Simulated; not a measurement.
# The hydrogen on a lattice site H_Br in Na3BrO (Pm-3m) at charge −1, part 2 of 2

Aim: the structure, spin and electronic states of H_Br in Na3BrO (Pm-3m) with charge −1. The model is a cell of 60 host atoms with 1 Br taken out and 1 H put in.

Plane-wave PAW DFT, PBEsol; relaxation and single points of a defect supercell at fixed charge in a uniform background.

So far: Starting point; Relaxation, PBEsol.

**3. Single point on the relaxed structure**

Level of this step: plane-wave PAW DFT, PBEsol; single point of a charged defect supercell on the structure relaxed with PBEsol.

The relaxed structure is kept and the sampling changed to a 2×2×2 shifted mesh. This run also reports how far each state near the gap is spread, and the spin density at the nuclei.

The sampling is now a 2×2×2 shifted mesh.

qm1_M1.point/input.yaml

```yaml
crystal:
  checkpoint: "../qm1_M1.relax.run"
  host: checkpoint
total_charge: -1
basis:
  ecutwfc: 420
  xc_grid: 2
hamiltonian:
  xc: pbesol
kpoints:
  mp_grid: { grid: [2, 2, 2], shift: [0.5, 0.5, 0.5] }
magnetization:
  spin_polarized: true
  initial_magnetization: 1
  spin_locking: { lock_magnetization: hard }
scf:
  occupations: { method: fermi_dirac, width: 0.01 }
  max_iter: 60
output:
  forces: true
  eigenvalues: true
  charged_corrections:
    epsilon: 3.26
    static_epsilon: 9.4
    defect_position: [0.666667, 0.666667, 0.5]
  eigenstates: { localisation: true }
  populations: true
  efg: {}
  band_densities: [{ bands: [v1, v1] }, { bands: [c1, c1] }]
  write_density: true
  write_potential: true
  volumetric_format: npy
checkpoint:
  read: "../qm1_M1.relax.run"
  write: "../qm1_M1.point.run"
  compress: false
  write_wavefunctions: false
  write_every: 100000
```

On the command line:

```bash
$ dft run input.yaml --threads 4 --pin off --max-ram 7536MiB --backend cpu --events-out ev --progress --plain --runs-dir out
```

Numbers of over 12 decimals in the logs are rounded to 6 here.

The log of the run:

```text
[...]
crystal.checkpoint: the structure is that of <dir>, a `relax` run, at its step 4: its result, under pbesol at a charge of -1 e; 60 atoms read, 0 with a starting moment; crystal.structure_sha256 for this input is
[...]
Crystal: 60 atoms, lattice volume = 1124.429 Å³
Basis set: ecut = 420 eV, 22007 PW (Γ), exchange–correlation on 144×180×128 points (8 copies of the dense FFT grid, shifted against one another)
Bands: 298, of which v1, the nominal top of the filled ones, is band 238 counted from 1 (237 counted from 0)
Symmetry: 1 space group operations
[...]
k-points: 4 of 8 (time reversal used)
[...]
Stability of the state it starts from, as read at its close in the collinear treatment: not read negative (Ritz values of 1 − χ₀K, real part plus size of imaginary part, from 1.1 to 1.3, by its mixing steps under no symmetry); [...]
Starting moments: Σ|m| = 1 μB on 60 of 60 sites; this step starts from the density that it was given
[...]
iter 1 solved again at ethr=1.03e-6 eV; its pass at ethr=3.10e-3 eV (dr2=4.89e-3 eV) is discarded
[...]
SCF iter   9: F=-90021.391600 eV  HF=-90021.391600 eV  |F-HF|=2.18e-10  |Δ(HF+E_count)|=  2.47e-10  Δρ=2.09e-7 (↑2.09e-7 ↓1.91e-7)  dr2=1.32e-9  dr2_m=2.30e-10  M=1.000 μB ∫|m|=1.013 μB  ethr=2.37e-12  ⟨swp⟩=7.0  Hψ=10588  notcnv=0
SCF 1 converged in 9 iterations: F = -90021.391600 eV  dr2 = 1.32e-9
[...]
SCF converged after 9 iterations
[...]
Magnetization: 1.0000 μB (238.0000 up, 237.0000 down)
Absolute magnetization: 1.0141 μB (∫|ρ↑−ρ↓|, with the PAW one-centre terms)
[...]
Per-site moments (μB) at R_I (Å): [(0.00335029, 0.937466), (0.00282022, 0.937721), (0.00286707, 0.937199), [... 57 left out ...]
Free energy (F): -90021.391600 eV
[...]
Internal energy: -90021.391600 eV  (E = F + TS)
E sigma→0 (E₀):  -90021.391600 eV
Fermi energy:    5.968388 (↑ 6.256037, ↓ 4.599097) eV
[...]
--- Forces (eV/Å), atoms counted from 1 ---
  atom   1  Na     0.00292440     0.00222308    -0.01487482
  atom   2  Na     0.00440360    -0.00436327     0.00554560
  [... 21 atoms left out ...]
  atom  24  Na     0.02221587     0.00390323     0.00729719
  [... 7 atoms left out ...]
  atom  32  Na     0.00002654    -0.00137368    -0.02144811
  atom  33  Na    -0.00548088    -0.01352923    -0.01268401
  [... 13 atoms left out ...]
  atom  47  Na    -0.00172180     0.00969590     0.01419316
  atom  48  Na     0.00314141    -0.01685789     0.01984167
  [... 2 atoms left out ...]
  atom  51  Na     0.00652281    -0.01064385     0.01076399
  atom  52  Na     0.01959348    -0.00353956    -0.00801273
  atom  53  Na    -0.02619584    -0.00207784     0.00973992
  atom  54  Na    -0.01884826    -0.00909029    -0.00755128
  [... 2 atoms left out ...]
  atom  57  H     -0.00228273     0.00198750    -0.00015437
  [... 3 atoms left out ...]
  max |Σ_I F_I| component: 1.53e-5 eV/Å
--- PAW observables at the nuclei: V_zz in 10²¹ V/m², potentials from the cell's mean, atoms counted from 1 ---
  [... 46 lines on atoms farther from the defect left out ...]
  atom  24  Na V_zz =    -4.121735   η = 0.0359   by run symmetry: allowed
            electrostatic potential = -976.272507 V   contact ρ = 5877.112841 e/Å³   contact ρ_s (e/Å³): all electrons +0.165279, valence +0.160660
  [... 14 lines on atoms farther from the defect left out ...]
  atom  32  Na V_zz =    -4.124635   η = 0.0299   by run symmetry: allowed
[...]
atom  33  Na V_zz =    -4.115355   η = 0.0208   by run symmetry: allowed
[...]
atom  47  Na V_zz =    -4.145913   η = 0.0280   by run symmetry: allowed
[...]
atom  48  Na V_zz =    -4.110741   η = 0.0233   by run symmetry: allowed
[...]
atom  51  Na V_zz =    -4.182329   η = 0.0268   by run symmetry: allowed
[...]
atom  52  Na V_zz =    -4.125935   η = 0.0354   by run symmetry: allowed
[...]
atom  53  Na V_zz =    -4.127017   η = 0.0428   by run symmetry: allowed
[...]
atom  54  Na V_zz =    -4.125231   η = 0.0279   by run symmetry: allowed
[...]
atom  57  H  V_zz =    -0.002373   η = 0.5979   by run symmetry: allowed
[...]
--- Charged-cell corrections in eV (Makov–Payne, q = -1.000 e, ε = 3.260 of the electrons, 9.400 with the ions) ---
[...]
E_corr1          = +0.589695  (monopole, q²α_M/2εL)
  F Makov-Payne    = n/a  (the rows are of the electrons' constant alone; dft place-levels tells what screens the charge)
[...]
--- Band table (eV; the first three rows and the last of 8) ---
[...]
[... further k-points left out ...]
--- Löwdin populations: 60 sites ---
  site symbol       q [e]    m [muB]
     0     Na      8.3603     0.0236
     1     Na      8.3575     0.0198
  [... 21 atoms left out ...]
    23     Na      8.3568     0.0152
  [... 7 atoms left out ...]
    31     Na      8.3578     0.0158
    32     Na      8.3577     0.0149
  [... 13 atoms left out ...]
    46     Na      8.3574     0.0157
    47     Na      8.3579     0.0154
  [... 2 atoms left out ...]
    50     Na      8.3546     0.0132
    51     Na      8.3581     0.0159
    52     Na      8.3583     0.0165
    53     Na      8.3568     0.0145
  [... 2 atoms left out ...]
    56      H      1.5068     0.0230
  [... 3 atoms left out ...]
  spilling = 0.004616 (of n_electrons = 475.000000)
--- Band densities, each state counted as filled ---
  window                                       electrons  max residual (eV)  cut levels
  bands: [v1, v1]                    1.000000 + 1.000000             2.1e-4           0
  bands: [c1, c1]                    1.000000 + 1.000000             3.3e-4           0
```

Run time: 2.5 min. Hardware: 4 threads of Intel Xeon 6975P-C (Granite Rapids), shared host; peak memory 6.2 GiB.

Under PBEsol at a 2×2×2 shifted mesh the largest force component on this structure is 0.03 eV/Å.

From eigenstates.tsv, first k-point; energies on the run's zero. The participation number counts the atoms that a state is spread over, of 60; bands count from 0.

```tsv
spin	band	energy (eV)	occupation	participation	largest share on	share
down	231	3.147	1.00	16.2	O15	0.10
down	232	3.151	1.00	11.6	O14	0.14
down	233	3.156	1.00	13.3	O28	0.13
down	234	3.211	1.00	14.0	O28	0.12
down	235	3.213	1.00	15.7	O28	0.10
down	236	3.271	1.00	8.8	H57	0.27
down	237	6.085	0.00	56.3	H57	0.03
down	238	6.556	0.00	50.1	H57	0.04
down	239	6.877	0.00	38.8	H57	0.07
down	240	7.323	0.00	30.0	H57	0.10
down	241	7.350	0.00	44.9	Br11	0.04
up	232	3.140	1.00	11.8	O14	0.14
up	233	3.145	1.00	13.9	O28	0.13
up	234	3.200	1.00	13.8	O28	0.12
up	235	3.204	1.00	16.0	O28	0.10
up	236	3.249	1.00	9.2	H57	0.25
up	237	6.015	1.00	56.2	H57	0.02
up	238	6.497	0.00	50.3	H57	0.04
up	239	6.817	0.00	39.8	H57	0.06
up	240	7.259	0.00	29.6	H57	0.10
up	241	7.278	0.00	45.3	Br11	0.04
up	242	7.539	0.00	32.6	H57	0.10
```

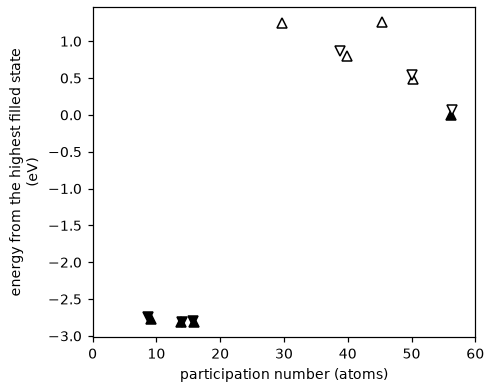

States next to the filling edge at the first k-point: energy against spread. Filled marks are occupied, open marks empty; triangles up and down are the spins.

Valence electrons by atom (Löwdin), nearest atoms first, with the excess over far atoms of the same element, which can also hold differences between inequivalent host sites (the log counts sites from 0):

```tsv
atom	distance from the centre (Å)	electrons	excess
H57	0.03	1.507	-
Na52	3.16	8.358	0.000
Na33	3.16	8.358	-0.001
Na32	3.16	8.358	-0.001
Na53	3.16	8.358	0.000
Na24	3.16	8.357	-0.002
Na54	3.17	8.357	-0.002
Na51	3.17	8.355	-0.004
```

The atoms' spheres hold 0.24 of the 1 μB, none over 0.03 μB.

Contact couplings A = (2/3) μ0 ge μB gN μN ρs / (2S h), for each element's most abundant magnetic isotope:

```tsv
atom	isotope	distance from the centre (Å)	contact spin density (e/Å³)	A (MHz)
Br12	79Br	7.87	2.47	411.5
Br26	79Br	4.51	2.45	408.3
Br11	79Br	6.40	2.41	401.6
Br25	79Br	4.51	2.41	401.1
Br10	79Br	6.40	2.39	397.5
Br27	79Br	6.41	2.36	392.9
Br40	79Br	6.41	2.15	358.7
Br41	79Br	6.42	2.13	354.3
Br55	79Br	4.51	1.89	315.4
Br56	79Br	4.53	1.87	311.9
```

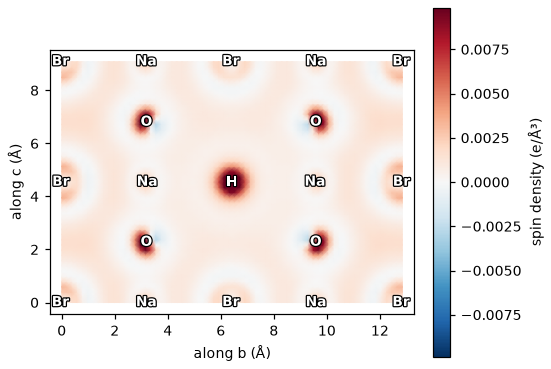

Spin density in the bc plane at fractional x = 0.667, through the centre, with atoms of Na and Br and O and H within 0.45 Å of it.

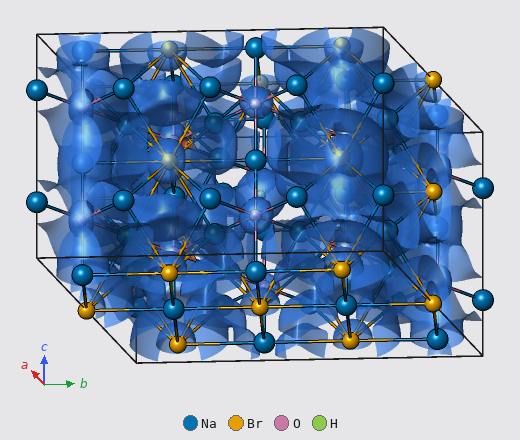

Surfaces of spin density = ±0.0012 e/Å³, which hold about 50 % of the integral of its size. The two colours are the two signs.

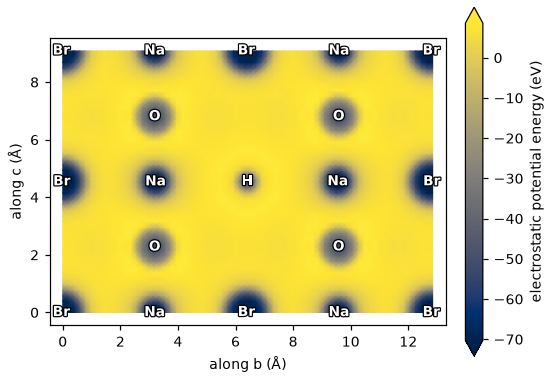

Electrostatic potential energy in the bc plane at fractional x = 0.667, through the centre, with atoms of Na and Br and O and H within 0.45 Å of it. With pseudopotentials it is smooth inside the atoms' cores, unlike the true potential.

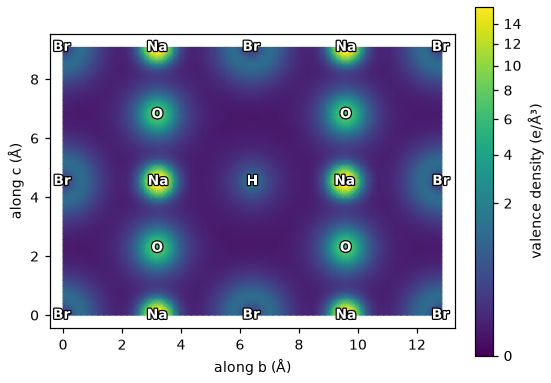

Valence density in the bc plane at fractional x = 0.667, through the centre, with atoms of Na and Br and O and H within 0.45 Å of it. It is the smooth field of the valence electrons, not physical close to the nuclei. The colour scale is stretched toward low values.

From the caveats of place-levels on the PBEsol run of this state at a 2×2×2 shifted mesh, each cut to its opening words:

- charge −1 (1 μB): it parts from the run at its places by a charge that spreads by about 4.4 Å along one vector (1.6 Å or more is wide), by its potential at epsilon 3.26, taken [...]
- charge −1 (1 μB): a band-filling correction moves a carrier to the host's band edge, which changes its energy by -0.826 eV
- charge −1 (1 μB): its alignment with the host at atomic sites is doubtful: the mean over the far sites moves by -0.0788 eV from their farther parts to their nearer, more than [...]
- charge −1 (1 μB): its moments are held at its close (magnetization.spin_locking), by a field of 0.048 eV a Bohr magneton, and its energy and levels are of the state that this [...]

**4. Outcome**

| Quantity | Value |
| --- | --- |
| charge | −1 |
| total moment | 1.00 μB, locked in the input |
| energy gained in the first finished relaxation of this state as set up | 0.27 eV, from the randomly displaced start |
| largest displacement from the ideal sites | 0.06 Å |
| neighbours of H57 | Na 3.14, Na 3.14, Na 3.15, Na 3.16, Na 3.17, Na 3.17, Na 3.18, Na 3.18, Na 3.18, Na 3.19, Na 3.20, Na 3.20 Å |
| move of H57 off its site | 0.03 Å |
| states at the filling edge | highest filled above lowest empty |

**Reading.** At charge −1 the cell relaxes by 0.27 eV from its start (a figure that depends in part on that start) in its first finished relaxation; after the last one (PBEsol) atoms stand up to 0.06 Å from the ideal sites. place-levels (PBEsol) holds charge −1 at 1 μB, and puts (0/−1) at 1.99 eV (with band filling) above the valence top, with a gap of 1.94 eV. The energy fell by 0.266 eV from the randomly displaced start; against the sites as typed, Na33 ends farthest off, by 0.06 Å, once the mean shift is taken out. Against a neutral run at the same places, place-levels reads the difference in charge as wide (4.39 Å where it is widest against the cell, wide from 1.57 Å); the carrier so read can be that of either run. Under PBEsol at a 2×2×2 shifted mesh, the highest filled level lies above the lowest empty one, over k-points or spin channels, under a smearing of 0.01 eV. Under PBEsol at a 2×2×2 shifted mesh, the place-levels run that reads this state adds a band-filling term of -0.83 eV, which it does where it finds carriers beyond a band edge of the host. Under PBEsol the spin or a carrier reads as spread out; as far as it is, those hyperfine couplings shrink as the cell grows and aren't those of a centre alone. Limits: PBEsol makes the gap too small and tends to spread out bound carriers.

[Logs are printed without paths, hosts, clocks, repeated set-up lines and the standing remarks that a program may print on its own settings, such as how far it seeks lower states.]

[Hosts, paths, dates, database ids (printed as entryN), source tags and the programs' standing remarks are cut or masked in the printed files.]

[A defect's name tells the site on which it was built; relaxed atoms can leave that site.]

[For some hosts the program warned that the k-mesh of the response run may be too coarse for force constants and the static dielectric constant; such warnings are not shown here.]
